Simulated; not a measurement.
## Geometry relaxation, with input and output: Pt

The run: geometry relaxation of Pt (Fm-3m, 8 atoms in the cell). Method and program: DFT PBEsol, scalar-relativistic, plane waves, PAW, no spin polarisation.

The structure derives from a Materials Project entry. It belongs to a series of runs on one base structure; here: 8 of 8 Au sites taken by Pt, cell and atoms relaxed.

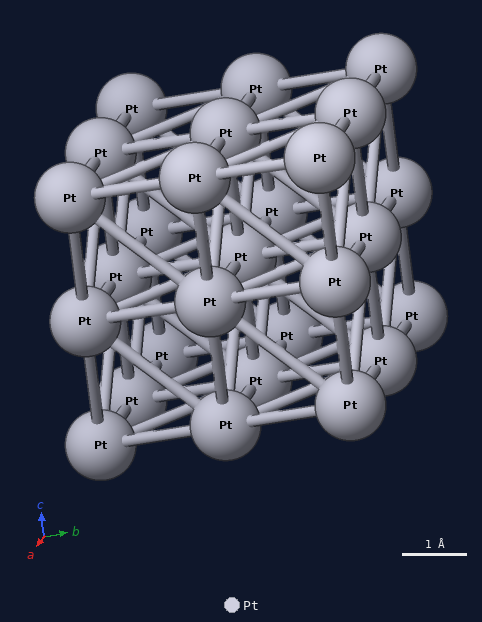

*The input geometry (ball-and-stick view of the cell of the calculation, seen slightly off an axis). An atom can appear more than once, as a periodic image.*

Near neighbours in the periodic cell (some may lie outside the picture): Pt has 12 Pt at 2.77 Å.

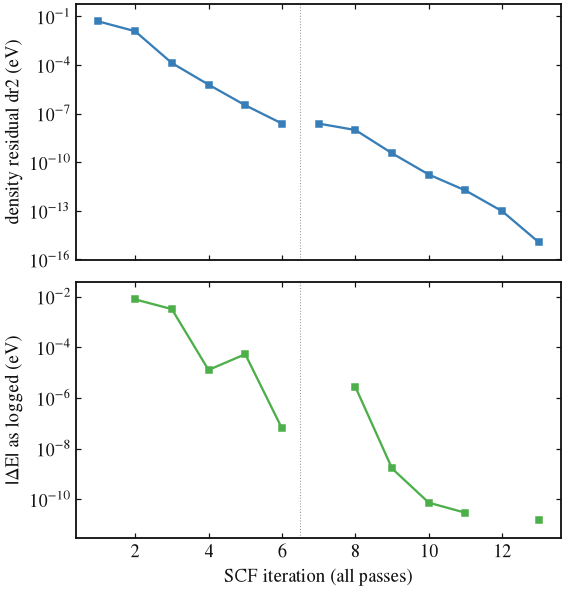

*Convergence of the self-consistent field: density residual dr2 and size of the energy change against the SCF iteration. The dotted lines part the SCF passes of the relaxation: geometry steps, rejected trials and re-solves on a re-selected basis.*

The passes take 6 and 7 iterations.

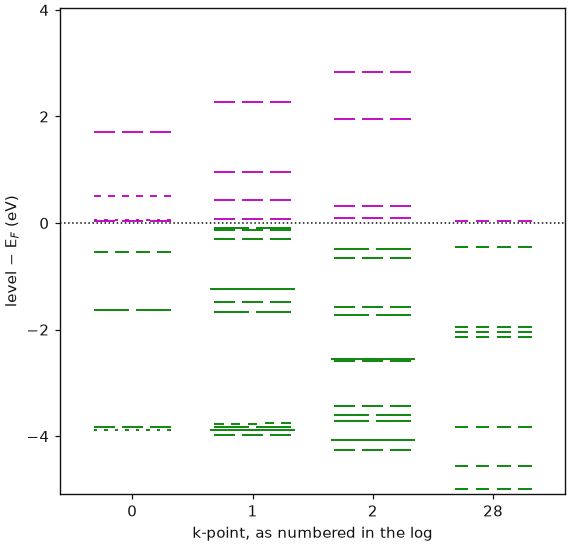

*Kohn–Sham levels near the Fermi level (dotted) at the few k-points that the log prints; levels within 0.02 eV of each other stand side by side.*

The system is metallic on the full mesh.

The input that produced these results follows, with the program's output.

Input file
```yaml
crystal:
  lattice:
    - [-3.9180610388, 3.9180610388, 0.0]
    - [-3.9180610388, 0.0, 3.9180610388]
    - [0.0, 3.9180610388, 3.9180610388]
  atoms:
    - { symbol: Pt, position: [0.0, 0.0, 0.0] }
    - { symbol: Pt, position: [0.5, 0.0, 0.0] }
    - { symbol: Pt, position: [0.0, 0.5, 0.0] }
    - { symbol: Pt, position: [0.0, 0.0, 0.5] }
    - { symbol: Pt, position: [0.5, 0.5, 0.0] }
    - { symbol: Pt, position: [0.5, 0.0, 0.5] }
    - { symbol: Pt, position: [0.0, 0.5, 0.5] }
    - { symbol: Pt, position: [0.5, 0.5, 0.5] }
basis:
  ecutwfc: 420
kpoints:
  mp_grid: { grid: [8, 8, 8] }
hamiltonian:
  xc: pbesol
scf:
  occupations: { method: gaussian, width: 0.1 }
output:
  forces: true
  stress: true
  eigenvalues: true
relax:
  adjacent_minimum: "off"
  f_tol: 0.015
  max_steps: 60
  cell: { stress_tol: 0.15 }
```

Launched with:
```bash
dft run input.yaml --threads 1 --pin off --max-ram 2560MiB --backend cpu --events-out ev --progress --plain --runs-dir out
```

The program's output
```
Engine: dft, x86_64-unknown-linux-gnu
Pseudopotentials: kind: paw
Pseudopotential: Pt, paw, valence charge 18, recommended cutoff 420 eV (normal), Pt.paw
Functional definition: PBEsol
  exchange = pbesol_x
  correlation = pbesol_c
Crystal: 8 atoms, lattice volume = 120.294 Å³
Basis set: ecut = 420 eV, 2397 PW (Γ), exchange–correlation on 80×80×80 points (8 copies of the dense FFT grid, shifted against one another)
Bands: 87, of which v1, the nominal top of the filled ones, is band 72 counted from 1 (71 counted from 0)
Symmetry: 384 space group operations
Space group: Fm-3m (ITA 225), of the structure as read, at distance tolerance 4.9e-5 Å
k-points: 29 of 512
Non-local potential: Pt, projectors of the file, l = 0: 3, l = 1: 2, l = 2: 2, l = 3: 1
PAW form: soft (Blöchl's): semilocal exchange-correlation on the pseudo side does not see the compensation charge
PAW frozen core: Pt, regenerated for the run's functional, and the local potential with it (the file was generated under x = pbe(κ = 0.804, μ = 0.2195149727645171), c = pbe(β = 0.06672455060314922))
PAW one-centre angular grid: Pt, 590 points (default); XC on 64 Gauss nodes
Initial density: superposition of atomic densities (neutral atoms: chi_scale 0, normalization atom), corrected by the library's trained network
Initial wavefunctions: pseudopotential atomic-orbital guess
Functional: x = pbesol(κ = 0.804, μ = 0.12345679012345678), c = pbesol(β = 0.046)
SCF iter   1: F=—  HF=-99070.598490 eV  |F-HF|=—  |Δ(HF+E_count)|=         —  Δρ=7.20e-3  dr2=4.92e-2  ethr=1.77e-3  ⟨swp⟩=5.1  Hψ=8351  notcnv=0  defer=67
preconditioner: auto → Kerker (q_TF=auto, 2.811 Å⁻¹)  [metal: Δε(μ)=0.033 eV  Ē_g=8.893 eV  σ=0.100 eV  W_gap=0.18  n_scr=58 (ndim 8)  ℏωp=30.3 eV  f_vac=0.000  D(μ)=17.48/eV (n_scr^D=282)]
SCF iter   2: F=—  HF=-99070.590760 eV  |F-HF|=—  |Δ(HF+E_count)|=   7.73e-3  Δρ=3.64e-3  dr2=1.22e-2  ethr=3.41e-5  ⟨swp⟩=2.1  Hψ=3422  notcnv=0  defer=74
SCF iter   3: F=—  HF=-99070.587557 eV  |F-HF|=—  |Δ(HF+E_count)|=   3.20e-3  Δρ=4.72e-4  dr2=1.33e-4  ethr=8.46e-6  ⟨swp⟩=2.0  Hψ=3412  notcnv=0  defer=74
SCF iter   4: F=—  HF=-99070.587570 eV  |F-HF|=—  |Δ(HF+E_count)|=   1.27e-5  Δρ=7.88e-5  dr2=6.17e-6  ethr=9.26e-8  ⟨swp⟩=2.3  Hψ=3987  notcnv=0  defer=74
SCF iter   5: F=—  HF=-99070.587517 eV  |F-HF|=—  |Δ(HF+E_count)|=   5.31e-5  Δρ=2.28e-5  dr2=3.28e-7  ethr=4.28e-9  ⟨swp⟩=2.6  Hψ=4218  notcnv=0  defer=74
SCF iter   6: F=-99070.587517 eV  HF=-99070.587517 eV  |F-HF|=6.91e-9  |Δ(HF+E_count)|=   6.26e-8  Δρ=5.08e-6  dr2=2.45e-8  ethr=6.94e-11  ⟨swp⟩=8.3  Hψ=9297  notcnv=0
SCF 1 converged in 6 iterations: F = -99070.587517 eV  dr2 = 2.45e-8
  greatest PAW one-centre occupation: 1.000 electrons in one spin orbital (limit 2), on the Pt atom at site 7 (counted from 0), in its partial waves of l = 0
relax step   1: F+E_penalty+E_count = -99070.58751686 eV  Δ(F+E_penalty+E_count) = +0.000e0 eV  max|allowed force component| = 5.281e-28 eV/Å  Δτ_max = 0.0000 Å  P = -0.049 GPa  Ω = 120.294 Å³  (6 SCF iters, dr2 threshold 1.00e-7 eV, accepted)
Initial density: handed on by an earlier stage of this run
Initial wavefunctions: pseudopotential atomic-orbital guess (no wavefunctions were taken with the density)
iter 1 solved again at ethr=2.16e-8 eV; its pass at ethr=3.10e-3 eV (dr2=3.11e-5 eV) is discarded
SCF iter   1: F=—  HF=-99070.587514 eV  |F-HF|=—  |Δ(HF+E_count)|=         —  Δρ=5.05e-6  dr2=2.43e-8  ethr=2.16e-8  ⟨swp⟩=3.2  Hψ=14333  notcnv=0
preconditioner: auto → Kerker (q_TF=auto, 2.811 Å⁻¹)  [metal: Δε(μ)=0.032 eV  Ē_g=8.901 eV  σ=0.100 eV  W_gap=0.18  n_scr=58 (ndim 8)  ℏωp=30.3 eV  f_vac=0.000  D(μ)=17.60/eV (n_scr^D=282)]
SCF iter   2: F=—  HF=-99070.587517 eV  |F-HF|=—  |Δ(HF+E_count)|=   2.72e-6  Δρ=3.19e-6  dr2=9.77e-9  ethr=1.69e-11  ⟨swp⟩=2.1  Hψ=4585  notcnv=0
iter 3 did not close the SCF: its close was put off for the readings that it lacked (scf_convergence_deferred on its scf_iter line)
SCF iter   3: F=-99070.587517 eV  HF=-99070.587517 eV  |F-HF|=1.02e-10  |Δ(HF+E_count)|=   1.63e-9  Δρ=5.77e-7  dr2=3.57e-10  ethr=6.79e-12  ⟨swp⟩=2.9  Hψ=3924  notcnv=0
iter 4 did not close the SCF: its close was put off for the readings that it lacked (scf_convergence_deferred on its scf_iter line)
SCF iter   4: F=-99070.587517 eV  HF=-99070.587517 eV  |F-HF|=1.46e-11  |Δ(HF+E_count)|=  7.28e-11  Δρ=1.46e-7  dr2=1.74e-11  ethr=1.00e-12  ⟨swp⟩=1.0  Hψ=2523  notcnv=0
iter 5 did not close the SCF: its close was put off for the readings that it lacked (scf_convergence_deferred on its scf_iter line)
SCF iter   5: F=-99070.587517 eV  HF=-99070.587517 eV  |F-HF|=1.46e-11  |Δ(HF+E_count)|=  2.91e-11  Δρ=4.51e-8  dr2=1.81e-12  ethr=1.00e-12  ⟨swp⟩=1.0  Hψ=2523  notcnv=0
iter 6 did not close the SCF: its close was put off for the readings that it lacked (scf_convergence_deferred on its scf_iter line)
SCF iter   6: F=-99070.587517 eV  HF=-99070.587517 eV  |F-HF|=1.46e-11  |Δ(HF+E_count)|=    0.00e0  Δρ=9.90e-9  dr2=9.51e-14  ethr=1.00e-12  ⟨swp⟩=1.0  Hψ=2523  notcnv=0
SCF iter   7: F=-99070.587517 eV  HF=-99070.587517 eV  |F-HF|=2.91e-11  |Δ(HF+E_count)|=  1.46e-11  Δρ=1.27e-9  dr2=1.14e-15  ethr=1.00e-12  ⟨swp⟩=1.0  Hψ=5194  notcnv=0
SCF 2 converged in 7 iterations: F = -99070.587517 eV  dr2 = 1.14e-15
relax step   2: F+E_penalty+E_count = -99070.58751686 eV  Δ(F+E_penalty+E_count) = -3.900e-9 eV  max|allowed force component| = 3.465e-28 eV/Å  Δτ_max = 0.0000 Å  P = -0.049 GPa  Ω = 120.294 Å³  stress off target by 4.86e-2 GPa  SCF on the basis re-selected at this cell (its energy is not comparable with the rows above)  (7 SCF iters)
basis re-selected at this cell: Δ(F+E_penalty+E_count) = -3.900e-9 eV, ΔP = +0.000 GPa vs the last step (what re-selecting the basis moved, of the pressure what is left beyond the Pulay correction that the steps carried, after the strain that the cell walked since its last selection, with what the two solves' SCF thresholds leave and, on support functions, any second-order correction that the steps lacked; it is no measure of the basis error at this ecutwfc). This SCF's stress stands 4.86e-2 GPa from its target on what of the cell is left free (relax.cell.stress_tol is 1.50e-1 GPa) and its largest allowed force component is 3.46e-28 eV/Å (relax.f_tol is 1.50e-2 eV/Å): within both
SCF converged after 7 iterations
Free energy (F): -99070.587517 eV
Harris-Foulkes:  -99070.587517 eV  (|F-HF|=2.91e-11)
Internal energy: -99070.499519 eV  (E = F + TS)
E sigma→0 (E₀):  -99070.543518 eV
Entropy (-TS):   -0.087998 eV (-11.000 meV/atom)
Fermi energy:    23.299143 eV
--- Per-component energies (eV) ---
  E_band       = -1044.233174
  E_kinetic    = 5104.261110
  E_local      = -11672.735654  (includes V_loc(G=0)·N_el)
  E_nonlocal   = 1623.187864
  E_hartree    = 4324.722474
  E_xc         = -2083.901553
  E_vxc        = -2420.860469  (∫ρ·V_xc dr)
  E_paw        = -74530.380597  (= ΣΔE_a)
  E_vpaw       = -2327.532563  (= ΣTr[D̂ρ^β])
  E_aug_tail   = 0.001587  (compensation charges beyond the density's cutoff)
  E_ewald      = -21837.950600
  E_core_change = 2.295849  (= ΣΔE_core)
  E_smearing   = -0.087998  (= −TS)
  E_closure    = 0.000000  (closes the sum)
  Σ components = -99070.587517   (vs F -99070.587517, Δ=0.00e0)
--- Forces (eV/Å), atoms counted from 1 ---
  atom   1  Pt    -0.00000000    -0.00000000    -0.00000000
  atom   2  Pt    -0.00000000     0.00000000    -0.00000000
  atom   3  Pt    -0.00000000    -0.00000000    -0.00000000
  atom   4  Pt    -0.00000000    -0.00000000    -0.00000000
  atom   5  Pt    -0.00000000    -0.00000000    -0.00000000
  atom   6  Pt    -0.00000000    -0.00000000    -0.00000000
  atom   7  Pt    -0.00000000    -0.00000000    -0.00000000
  atom   8  Pt    -0.00000000    -0.00000000     0.00000000
  max |Σ_I F_I| component: 8.27e-27 eV/Å
--- Stress (GPa, compression-positive) ---
       -0.048627      -0.000000       0.000000
       -0.000000      -0.048627      -0.000000
       -0.000000       0.000000      -0.048627
  P = ⅓ Tr σ = -0.0486 GPa (-0.486 kbar)
--- Band table (eV; the first three rows and the last of 29) ---
  k-point 0: bands = ["-75.2577", "-75.2239", "-75.2239", "-75.2239", "-75.2239", "-75.2127", "-75.2127", "-75.2127", "-29.6837", "-29.6837", "-29.6837", "-29.6837", "-29.6587", "-29.6587", "-29.6587", "-29.3849", "-29.3849", "-29.3849", "-29.3849", "-29.3849", "-29.3849", "-29.2737", "-29.2737", "-29.2737", "-29.2737", "-29.2737", "-29.2737", "-29.2737", "-29.2737", "-29.2036", "-29.2036", "-29.2036", "12.9814", "15.9024", "15.9024", "15.9024", "15.9024", "16.1603", "16.1603", "16.1603", "16.6219", "16.6219", "16.6219", "19.4196", "19.4196", "19.4196", "19.4196", "19.4196", "19.4196", "19.4196", "19.4196", "19.4799", "19.4799", "19.4799", "21.6742", "21.6742", "22.7484", "22.7484", "22.7484", "22.7484", "23.3351", "23.3351", "23.3351", "23.3609", "23.3609", "23.3609", "23.3609", "23.3609", "23.3609", "23.3609", "23.3609", "23.8139", "23.8139", "23.8139", "23.8139", "23.8139", "23.8139", "25.0157", "25.0157", "25.0157", "29.1513", "29.1513", "29.1513", "29.1513", "32.1910", "32.1910", "32.1910"]
  k-point 1: bands = ["-75.2564", "-75.2252", "-75.2235", "-75.2235", "-75.2235", "-75.2132", "-75.2132", "-75.2132", "-29.6760", "-29.6760", "-29.6760", "-29.6659", "-29.6496", "-29.6496", "-29.6496", "-29.3910", "-29.3910", "-29.3910", "-29.3807", "-29.3807", "-29.3807", "-29.2850", "-29.2850", "-29.2850", "-29.2779", "-29.2779", "-29.2779", "-29.2710", "-29.2710", "-29.2224", "-29.2063", "-29.2063", "13.1399", "15.9012", "16.0293", "16.0293", "16.0293", "16.2577", "16.2577", "16.2577", "16.7115", "16.7115", "16.7115", "19.3158", "19.3158", "19.3158", "19.4087", "19.4620", "19.4620", "19.5329", "19.5329", "19.5329", "19.5432", "19.5432", "21.6385", "21.6385", "21.8183", "21.8183", "21.8183", "22.0626", "22.9950", "22.9950", "22.9950", "23.1769", "23.1769", "23.1769", "23.2123", "23.2123", "23.3702", "23.3702", "23.3702", "23.7248", "23.7248", "23.7248", "24.2534", "24.2534", "24.2534", "25.5700", "25.5700", "25.5700", "29.2198", "29.2198", "29.2198", "30.0697", "32.2584", "32.2584", "32.2584"]
  k-point 2: bands = ["-75.2527", "-75.2288", "-75.2223", "-75.2223", "-75.2223", "-75.2144", "-75.2144", "-75.2144", "-29.6548", "-29.6548", "-29.6548", "-29.6266", "-29.6266", "-29.6266", "-29.6149", "-29.4055", "-29.4055", "-29.4055", "-29.3687", "-29.3687", "-29.3687", "-29.3164", "-29.3164", "-29.3164", "-29.2901", "-29.2901", "-29.2901", "-29.2756", "-29.2635", "-29.2635", "-29.2140", "-29.2140", "13.5965", "15.8516", "16.3765", "16.3765", "16.3765", "16.5126", "16.5126", "16.5126", "16.9945", "16.9945", "16.9945", "19.0476", "19.0476", "19.0476", "19.2341", "19.5790", "19.5790", "19.7018", "19.7018", "19.8665", "19.8665", "19.8665", "20.7025", "20.7025", "20.7025", "20.7527", "21.5714", "21.5714", "21.7140", "21.7140", "21.7140", "22.6421", "22.6421", "22.6421", "22.8188", "22.8188", "23.3970", "23.3970", "23.3970", "23.6194", "23.6194", "23.6194", "25.2436", "25.2436", "25.2436", "26.1375", "26.1375", "26.1375", "29.4613", "29.4613", "29.4613", "32.0831", "32.1190", "32.1190", "32.1190"]
  k-point 28: bands = ["-75.2319", "-75.2319", "-75.2319", "-75.2319", "-75.2160", "-75.2160", "-75.2160", "-75.2160", "-29.5511", "-29.5511", "-29.5511", "-29.5511", "-29.4897", "-29.4897", "-29.4897", "-29.4897", "-29.4891", "-29.4891", "-29.4891", "-29.4891", "-29.3346", "-29.3346", "-29.3346", "-29.3346", "-29.3284", "-29.3284", "-29.3284", "-29.3284", "-29.2698", "-29.2698", "-29.2698", "-29.2698", "16.3303", "16.3303", "16.3303", "16.3303", "17.9832", "17.9832", "17.9832", "17.9832", "18.1465", "18.1465", "18.1465", "18.1465", "18.2986", "18.2986", "18.2986", "18.2986", "18.7373", "18.7373", "18.7373", "18.7373", "19.4667", "19.4667", "19.4667", "19.4667", "21.1590", "21.1590", "21.1590", "21.1590", "21.2493", "21.2493", "21.2493", "21.2493", "21.3458", "21.3458", "21.3458", "21.3458", "22.8441", "22.8441", "22.8441", "22.8441", "23.3335", "23.3335", "23.3335", "23.3335", "27.3969", "27.3969", "27.3969", "27.3969", "32.7656", "32.7656", "32.7656", "32.7656", "33.2021", "33.2021", "33.2021"]
--- Relaxed structure (1 steps of the walk, 1 accepted, 1 SCFs on fresh bases) ---
  F+E_penalty+E_count = -99070.58751686 eV   max|allowed force component| = 3.465e-28 eV/Å   (the final SCF, on the basis selected at the relaxed cell)
  cell:  # Å, volume = 120.2939 Å³
    - [-3.9180610388, 3.9180610388, 0.0]
    - [-3.9180610388, 0.0, 3.9180610388]
    - [0.0, 3.9180610388, 3.9180610388]
  atoms:
    - { symbol: Pt, position: [0.0, 0.0, 0.0] }
    - { symbol: Pt, position: [0.49999999999999994, 0.0, 0.0] }
    - { symbol: Pt, position: [0.0, 0.49999999999999994, 0.0] }
    - { symbol: Pt, position: [0.0, 0.0, 0.49999999999999994] }
    - { symbol: Pt, position: [0.4999999999999999, 0.49999999999999994, 0.0] }
    - { symbol: Pt, position: [0.4999999999999999, 0.0, 0.49999999999999994] }
    - { symbol: Pt, position: [0.0, 0.49999999999999994, 0.49999999999999994] }
    - { symbol: Pt, position: [0.49999999999999994, 0.49999999999999994, 0.49999999999999994] }
```

Trajectory as extended XYZ (Å, eV, eV/Å), 2 frames, from step=1 to step=2
```
8
Lattice="-3.9181 3.9181 0.0000 -3.9181 0.0000 3.9181 0.0000 3.9181 3.9181" Properties=species:S:1:pos:R:3:forces:R:3 step=1 energy=-99070.58752 pressure_GPa=-0.05
Pt    0.0000    0.0000    0.0000    0.0000   0.0000   0.0000
Pt   -1.9590    1.9590    0.0000    0.0000   0.0000   0.0000
Pt   -1.9590    0.0000    1.9590    0.0000   0.0000   0.0000
Pt    0.0000    1.9590    1.9590    0.0000   0.0000   0.0000
Pt   -3.9181    1.9590    1.9590    0.0000   0.0000   0.0000
Pt   -1.9590    3.9181    1.9590    0.0000   0.0000   0.0000
Pt   -1.9590    1.9590    3.9181    0.0000   0.0000   0.0000
Pt   -3.9181    3.9181    3.9181    0.0000   0.0000   0.0000
8
Lattice="-3.9181 3.9181 0.0000 -3.9181 0.0000 3.9181 0.0000 3.9181 3.9181" Properties=species:S:1:pos:R:3:forces:R:3 step=2 energy=-99070.58752 pressure_GPa=-0.05
Pt    0.0000    0.0000    0.0000    0.0000   0.0000   0.0000
Pt   -1.9590    1.9590    0.0000    0.0000   0.0000   0.0000
Pt   -1.9590    0.0000    1.9590    0.0000   0.0000   0.0000
Pt    0.0000    1.9590    1.9590    0.0000   0.0000   0.0000
Pt   -3.9181    1.9590    1.9590    0.0000   0.0000   0.0000
Pt   -1.9590    3.9181    1.9590    0.0000   0.0000   0.0000
Pt   -1.9590    1.9590    3.9181    0.0000   0.0000   0.0000
Pt   -3.9181    3.9181    3.9181    0.0000   0.0000   0.0000
```

Key numbers

| quantity | value |
| --- | --- |
| outcome | converged |
| space group (tolerance 0.01 Å) | Fm-3m (225) |
| electrons treated | 144 |
| free energy | −99070.5875 eV |
| Fermi energy | 23.299 eV |
| gap on the k-point mesh | none (metallic) |
| pressure | −0.05 GPa |
| final volume | 120.29 Å³ |
| largest force (length of the vector) at the end | under 0.001 eV/Å |
| final cell | a = 5.541 Å, b = 5.541 Å, c = 5.541 Å, α = 60.00°, β = 60.00°, γ = 60.00° |
| hardware | 1 thread of AMD EPYC (Zen 3), 32 GiB of memory available, shared host |
| wall time | 38 s |
| peak memory | 0.58 GiB |

Spin–orbit coupling is left out, which matters for Pt.
